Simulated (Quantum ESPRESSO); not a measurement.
# Run report: CeAl, single-point calculation (part 1 of 2)

CeAl (Pm-3m, 2 atoms in the cell), computed with Kohn-Sham DFT of a periodic cell, PBE, SSSP 1.3 efficiency PBE, spin-polarised (Quantum ESPRESSO 7.5).

The structure derives from a Materials Project entry.

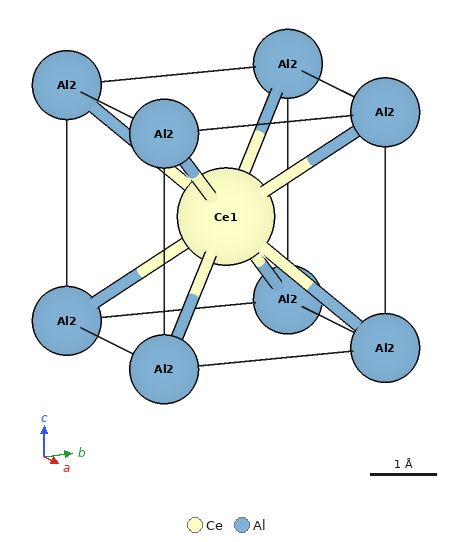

Fig. 1: The structure as given in the input (ball-and-stick view of the cell of the calculation, seen slightly off an axis; atoms are numbered from 1 in the order of the input). Near neighbours in the crystal (not all of them lie inside the picture): Ce has 8 Al at 3.18 Å; Al has 8 Ce at 3.18 Å.

Input file:
```
&CONTROL
  calculation = 'scf'
  prefix = 'pwscf'
  outdir = './tmp'
  pseudo_dir = './pseudo'
  tprnfor = .true.
  tstress = .true.
  disk_io = 'low'
/
&SYSTEM
  ibrav = 0
  nat = 2
  ntyp = 2
  ecutwfc = 55
  ecutrho = 440
  nbnd = 16
  occupations = 'smearing'
  smearing = 'fd'
  degauss = 0.00367493
  nspin = 2
  starting_magnetization(1) = 0.0833
  starting_magnetization(2) = 0
/
&ELECTRONS
  conv_thr = 4d-10
  electron_maxstep = 120
  mixing_beta = 0.3
/
ATOMIC_SPECIES
Ce   140.1160 Ce.paw.z_12.atompaw.wentzcovitch.v1.2.upf
Al    26.9815 Al.pbe-n-kjpaw_psl.1.0.0.UPF
CELL_PARAMETERS angstrom
   3.6733590000    0.0000000000    0.0000000000
   0.0000000000    3.6733590000    0.0000000000
   0.0000000000    0.0000000000    3.6733590000
ATOMIC_POSITIONS crystal
Ce     0.5000000000    0.5000000000    0.5000000000
Al     0.0000000000    0.0000000000    0.0000000000
K_POINTS automatic
7 7 7 0 0 0
```

File pp_density.in:
```
&INPUTPP
  prefix = 'pwscf'
  outdir = './tmp'
  filplot = 'density.dat'
  plot_num = 0
/
&PLOT
  nfile = 1
  filepp(1) = 'density.dat'
  iflag = 3
  output_format = 6
  fileout = 'density.cube'
/
```

File pp_potential.in:
```
&INPUTPP
  prefix = 'pwscf'
  outdir = './tmp'
  filplot = 'potential.dat'
  plot_num = 11
/
&PLOT
  nfile = 1
  filepp(1) = 'potential.dat'
  iflag = 3
  output_format = 6
  fileout = 'potential.cube'
/
```

File pp_spin.in:
```
&INPUTPP
  prefix = 'pwscf'
  outdir = './tmp'
  filplot = 'spin.dat'
  plot_num = 6
/
&PLOT
  nfile = 1
  filepp(1) = 'spin.dat'
  iflag = 3
  output_format = 6
  fileout = 'spin.cube'
/
```

Hardware: 1 thread of Intel Xeon @ 2.90GHz (Ice Lake), 176 GiB of memory available, shared host.

Launch command:
```bash
OMP_NUM_THREADS=1 pw.x -in pw.in > pw.out
OMP_NUM_THREADS=1 pp.x -in pp_density.in > pp_density.out
OMP_NUM_THREADS=1 pp.x -in pp_potential.in > pp_potential.out
OMP_NUM_THREADS=1 pp.x -in pp_spin.in > pp_spin.out
```

The program's output:
```
This program is part of the open-source Quantum ESPRESSO suite
     for quantum simulation of materials; please cite
         "P. Giannozzi et al., J. Phys.:Condens. Matter 21 395502 (2009);
         "P. Giannozzi et al., J. Phys.:Condens. Matter 29 465901 (2017);
         "P. Giannozzi et al., J. Chem. Phys. 152 154105 (2020);
          URL
     in publications or presentations arising from this work. More details at

     file Ce.paw.z_12.atompaw.wentzcovitch.v1.2.upf: wavefunction(s)  6S 0P 5D 0D 4F 0F renormalized
     file Al.pbe-n-kjpaw_psl.1.0.0.UPF: wavefunction(s)  3S 3P renormalized
     Message from routine setup:
     using ibrav=0 with symmetry is DISCOURAGED, use correct ibrav instead

     G-vector sticks info
     --------------------
     sticks:   dense  smooth     PW     G-vecs:    dense   smooth      PW
     Sum        1685     845    241                52179    18349    2945

     Using Slab Decomposition

     bravais-lattice index     =            0
     lattice parameter (alat)  =       6.9416  a.u.
     unit-cell volume          =     334.4928 (a.u.)^3
     number of atoms/cell      =            2
     number of atomic types    =            2
     number of electrons       =        15.00
     number of Kohn-Sham states=           16
     kinetic-energy cutoff     =      55.0000  Ry
     charge density cutoff     =     440.0000  Ry
     scf convergence threshold =      4.0E-10
     mixing beta               =       0.3000
     number of iterations used =            8  plain     mixing
     Exchange-correlation= SLA  PW   PBX  PBC
                           (   1   4   3   4   0   0   0)

     celldm(1)=   6.941642  celldm(2)=   0.000000  celldm(3)=   0.000000
     celldm(4)=   0.000000  celldm(5)=   0.000000  celldm(6)=   0.000000

     crystal axes: (cart. coord. in units of alat)
               a(1) = (   1.000000   0.000000   0.000000 )
               a(2) = (   0.000000   1.000000   0.000000 )
               a(3) = (   0.000000   0.000000   1.000000 )

     reciprocal axes: (cart. coord. in units 2 pi/alat)
               b(1) = (  1.000000  0.000000  0.000000 )
               b(2) = (  0.000000  1.000000  0.000000 )
               b(3) = (  0.000000  0.000000  1.000000 )

     PseudoPot. # 1 for Ce read from file:
     Ce.paw.z_12.atompaw.wentzcovitch.v1.2.upf
     Pseudo is Projector augmented-wave + core cor, Zval = 12.0
     Generated using ATOMPAW code
     Shape of augmentation charge: BESSEL
     Using radial grid of 1102 points,  8 beta functions with:
                l(1) =   0
                l(2) =   0
                l(3) =   1
                l(4) =   1
                l(5) =   2
                l(6) =   2
                l(7) =   3
                l(8) =   3
     Q(r) pseudized with 0 coefficients

     PseudoPot. # 2 for Al read from file:
     Al.pbe-n-kjpaw_psl.1.0.0.UPF
     Pseudo is Projector augmented-wave + core cor, Zval =  3.0
     Generated using "atomic" code by A. Dal Corso  v.5.1
     Shape of augmentation charge: PSQ
     Using radial grid of 1135 points,  6 beta functions with:
                l(1) =   0
                l(2) =   0
                l(3) =   1
                l(4) =   1
                l(5) =   2
                l(6) =   2
     Q(r) pseudized with 0 coefficients

     atomic species   valence    mass     pseudopotential
     Ce               12.00   140.11600     Ce( 1.00)
     Al                3.00    26.98150     Al( 1.00)

     Starting magnetic structure
     atomic species   magnetization
     Ce              0.083
     Al              0.000

     48 Sym. Ops., with inversion, found

   Cartesian axes

     site n.     atom                  positions (alat units)
         1        Ce     tau(   1) = (   0.5000000   0.5000000   0.5000000  )
         2        Al     tau(   2) = (   0.0000000   0.0000000   0.0000000  )

     number of k points=    20  Fermi-Dirac smearing, width (Ry)=  0.0037
                       cart. coord. in units 2pi/alat
        k(    1) = (   0.0000000   0.0000000   0.0000000), wk =   0.0029155
        k(    2) = (   0.0000000   0.0000000   0.1428571), wk =   0.0174927
        k(    3) = (   0.0000000   0.0000000   0.2857143), wk =   0.0174927
        k(    4) = (   0.0000000   0.0000000   0.4285714), wk =   0.0174927
        k(    5) = (   0.0000000   0.1428571   0.1428571), wk =   0.0349854
        k(    6) = (   0.0000000   0.1428571   0.2857143), wk =   0.0699708
        k(    7) = (   0.0000000   0.1428571   0.4285714), wk =   0.0699708
        k(    8) = (   0.0000000   0.2857143   0.2857143), wk =   0.0349854
        k(    9) = (   0.0000000   0.2857143   0.4285714), wk =   0.0699708
        k(   10) = (   0.0000000   0.4285714   0.4285714), wk =   0.0349854
        k(   11) = (   0.1428571   0.1428571   0.1428571), wk =   0.0233236
        k(   12) = (   0.1428571   0.1428571   0.2857143), wk =   0.0699708
        k(   13) = (   0.1428571   0.1428571   0.4285714), wk =   0.0699708
        k(   14) = (   0.1428571   0.2857143   0.2857143), wk =   0.0699708
        k(   15) = (   0.1428571   0.2857143   0.4285714), wk =   0.1399417
        k(   16) = (   0.1428571   0.4285714   0.4285714), wk =   0.0699708
        k(   17) = (   0.2857143   0.2857143   0.2857143), wk =   0.0233236
        k(   18) = (   0.2857143   0.2857143   0.4285714), wk =   0.0699708
        k(   19) = (   0.2857143   0.4285714   0.4285714), wk =   0.0699708
        k(   20) = (   0.4285714   0.4285714   0.4285714), wk =   0.0233236

     Dense  grid:    52179 G-vectors     FFT dimensions: (  48,  48,  48)

     Smooth grid:    18349 G-vectors     FFT dimensions: (  36,  36,  36)

     Generating pointlists ...
     new r_m :   0.3572 (alat units)  2.4798 (a.u.) for type    1
     new r_m :   0.3572 (alat units)  2.4798 (a.u.) for type    2

     Initial potential from superposition of free atoms

     starting charge      14.9907, renormalised to      15.0000
     Starting wfcs are   36 randomized atomic wfcs

     Self-consistent Calculation

     iteration #  1     ecut=    55.00 Ry     beta= 0.30
     Davidson diagonalization with overlap
     ethr =  1.00E-02,  avg # of iterations =  1.8

     Threshold (ethr) on eigenvalues was too large:
     Diagonalizing with lowered threshold

     Davidson diagonalization with overlap
     ethr =  8.71E-05,  avg # of iterations =  4.9

     total energy              =    -521.58470583 Ry
     estimated scf accuracy    <       0.01457878 Ry

     total magnetization       =     0.85 Bohr mag/cell
     absolute magnetization    =     0.86 Bohr mag/cell

     iteration #  2     ecut=    55.00 Ry     beta= 0.30
     Davidson diagonalization with overlap
     ethr =  9.72E-05,  avg # of iterations =  1.2

     total energy              =    -521.58304831 Ry
     estimated scf accuracy    <       0.01606263 Ry

     total magnetization       =     0.80 Bohr mag/cell
     absolute magnetization    =     0.81 Bohr mag/cell

     iteration #  3     ecut=    55.00 Ry     beta= 0.30
     Davidson diagonalization with overlap
     ethr =  9.72E-05,  avg # of iterations =  1.0

     total energy              =    -521.57898596 Ry
     estimated scf accuracy    <       0.00505406 Ry

     total magnetization       =     0.83 Bohr mag/cell
     absolute magnetization    =     0.84 Bohr mag/cell

     iteration #  4     ecut=    55.00 Ry     beta= 0.30
     Davidson diagonalization with overlap
     ethr =  3.37E-05,  avg # of iterations =  2.1

     negative rho (up, down):  0.000E+00 1.362E-05

     total energy              =    -521.57980476 Ry
     estimated scf accuracy    <       0.00044332 Ry

     total magnetization       =     0.82 Bohr mag/cell
     absolute magnetization    =     0.82 Bohr mag/cell

     iteration #  5     ecut=    55.00 Ry     beta= 0.30
     Davidson diagonalization with overlap
     ethr =  2.96E-06,  avg # of iterations =  3.5

     negative rho (up, down):  0.000E+00 4.179E-05

     total energy              =    -521.57992769 Ry
     estimated scf accuracy    <       0.00004262 Ry

     total magnetization       =     0.81 Bohr mag/cell
     absolute magnetization    =     0.81 Bohr mag/cell

     iteration #  6     ecut=    55.00 Ry     beta= 0.30
     Davidson diagonalization with overlap
     ethr =  2.84E-07,  avg # of iterations =  4.8

     negative rho (up, down):  0.000E+00 4.423E-05

     total energy              =    -521.57995352 Ry
     estimated scf accuracy    <       0.00000878 Ry

     total magnetization       =     0.81 Bohr mag/cell
     absolute magnetization    =     0.81 Bohr mag/cell

     iteration #  7     ecut=    55.00 Ry     beta= 0.30
     Davidson diagonalization with overlap
     ethr =  5.85E-08,  avg # of iterations =  3.0

     negative rho (up, down):  0.000E+00 6.323E-05

     total energy              =    -521.57995467 Ry
     estimated scf accuracy    <       0.00000432 Ry

     total magnetization       =     0.81 Bohr mag/cell
     absolute magnetization    =     0.81 Bohr mag/cell

     iteration #  8     ecut=    55.00 Ry     beta= 0.30
     Davidson diagonalization with overlap
     ethr =  2.88E-08,  avg # of iterations =  3.8

     negative rho (up, down):  0.000E+00 6.263E-05

     total energy              =    -521.57995697 Ry
     estimated scf accuracy    <       0.00000074 Ry

     total magnetization       =     0.81 Bohr mag/cell
     absolute magnetization    =     0.81 Bohr mag/cell

     iteration #  9     ecut=    55.00 Ry     beta= 0.30
     Davidson diagonalization with overlap
     ethr =  4.97E-09,  avg # of iterations =  3.8

     negative rho (up, down):  0.000E+00 6.126E-05

     total energy              =    -521.57995718 Ry
     estimated scf accuracy    <       0.00000066 Ry

     total magnetization       =     0.81 Bohr mag/cell
     absolute magnetization    =     0.81 Bohr mag/cell

     iteration # 10     ecut=    55.00 Ry     beta= 0.30
     Davidson diagonalization with overlap
     ethr =  4.43E-09,  avg # of iterations =  1.2

     negative rho (up, down):  0.000E+00 6.098E-05

     total energy              =    -521.57995691 Ry
     estimated scf accuracy    <       0.00000100 Ry

     total magnetization       =     0.81 Bohr mag/cell
     absolute magnetization    =     0.81 Bohr mag/cell

     iteration # 11     ecut=    55.00 Ry     beta= 0.30
     Davidson diagonalization with overlap
     ethr =  4.43E-09,  avg # of iterations =  2.3

     negative rho (up, down):  0.000E+00 6.301E-05

     total energy              =    -521.57995718 Ry
     estimated scf accuracy    <       0.00000004 Ry

     total magnetization       =     0.81 Bohr mag/cell
     absolute magnetization    =     0.81 Bohr mag/cell

     iteration # 12     ecut=    55.00 Ry     beta= 0.30
     Davidson diagonalization with overlap
     ethr =  2.38E-10,  avg # of iterations =  5.0

     negative rho (up, down):  0.000E+00 6.209E-05

     total energy              =    -521.57995725 Ry
     estimated scf accuracy    <       0.00000003 Ry

     total magnetization       =     0.81 Bohr mag/cell
     absolute magnetization    =     0.81 Bohr mag/cell

     iteration # 13     ecut=    55.00 Ry     beta= 0.30
     Davidson diagonalization with overlap
     ethr =  1.71E-10,  avg # of iterations =  1.6

     negative rho (up, down):  0.000E+00 6.231E-05

     total energy              =    -521.57995727 Ry
     estimated scf accuracy    <       0.00000001 Ry

     total magnetization       =     0.81 Bohr mag/cell
     absolute magnetization    =     0.81 Bohr mag/cell

     iteration # 14     ecut=    55.00 Ry     beta= 0.30
     Davidson diagonalization with overlap
     ethr =  8.07E-11,  avg # of iterations =  2.9

     negative rho (up, down):  0.000E+00 6.305E-05

     total energy              =    -521.57995730 Ry
     estimated scf accuracy    <          4.7E-09 Ry

     total magnetization       =     0.81 Bohr mag/cell
     absolute magnetization    =     0.81 Bohr mag/cell

     iteration # 15     ecut=    55.00 Ry     beta= 0.30
     Davidson diagonalization with overlap
     ethr =  3.14E-11,  avg # of iterations =  4.0

     negative rho (up, down):  0.000E+00 6.357E-05

     total energy              =    -521.57995731 Ry
     estimated scf accuracy    <          3.2E-09 Ry

     total magnetization       =     0.81 Bohr mag/cell
     absolute magnetization    =     0.81 Bohr mag/cell

     iteration # 16     ecut=    55.00 Ry     beta= 0.30
     Davidson diagonalization with overlap
     ethr =  2.12E-11,  avg # of iterations =  4.3

     negative rho (up, down):  0.000E+00 6.364E-05

     total energy              =    -521.57995732 Ry
     estimated scf accuracy    <          5.6E-10 Ry

     total magnetization       =     0.81 Bohr mag/cell
     absolute magnetization    =     0.81 Bohr mag/cell

     iteration # 17     ecut=    55.00 Ry     beta= 0.30
     Davidson diagonalization with overlap
     ethr =  3.70E-12,  avg # of iterations =  4.8

     negative rho (up, down):  0.000E+00 6.366E-05

     Magnetic moment per site  (integrated on atomic sphere of radius R)
     atom   1 (R=0.357)  charge=  9.5896  magn=  0.6927
     atom   2 (R=0.357)  charge=  2.2062  magn=  0.0267

     End of self-consistent calculation

 ------ SPIN UP ------------

          k = 0.0000 0.0000 0.0000 (  2325 PWs)   bands (ev):

   -23.8848  -6.3303  -6.3303  -6.3303   3.9404   9.7296   9.7296  11.0298
    11.0298  11.0298  11.1987  11.2779  11.2779  11.2779  14.9726  14.9741

          k = 0.0000 0.0000 0.1429 (  2309 PWs)   bands (ev):

   -23.8722  -6.5045  -6.3144  -6.3144   4.2707   9.8161   9.8615  10.9286
    11.0411  11.0411  11.1818  11.2601  11.2878  11.2878  13.5118  13.5118

          k = 0.0000 0.0000 0.2857 (  2304 PWs)   bands (ev):

   -23.8438  -6.8698  -6.2784  -6.2784   5.1348   9.2283  10.2154  10.9505
    11.0835  11.0835  11.1454  11.1926  11.3116  11.3116  12.3566  12.3566

          k = 0.0000 0.0000 0.4286 (  2308 PWs)   bands (ev):

   -23.8207  -7.1411  -6.2492  -6.2492   6.3000   7.9046  10.6469  11.0316
    11.0549  11.1177  11.1801  11.1801  11.3515  11.3515  11.6337  11.6337

          k = 0.0000 0.1429 0.1429 (  2307 PWs)   bands (ev):

   -23.8598  -6.5018  -6.4688  -6.2988   4.5747   9.8669  10.0105  10.8268
    11.0079  11.0425  11.1719  11.2607  11.3001  11.3121  12.7032  13.2994

          k = 0.0000 0.1429 0.2857 (  2307 PWs)   bands (ev):
```

Run time: the PBE single point behind this (2 atoms in its input) took 3.5 min of wall time on one thread of Intel Xeon Platinum 8375C (Ice Lake). The machine was shared with other jobs.
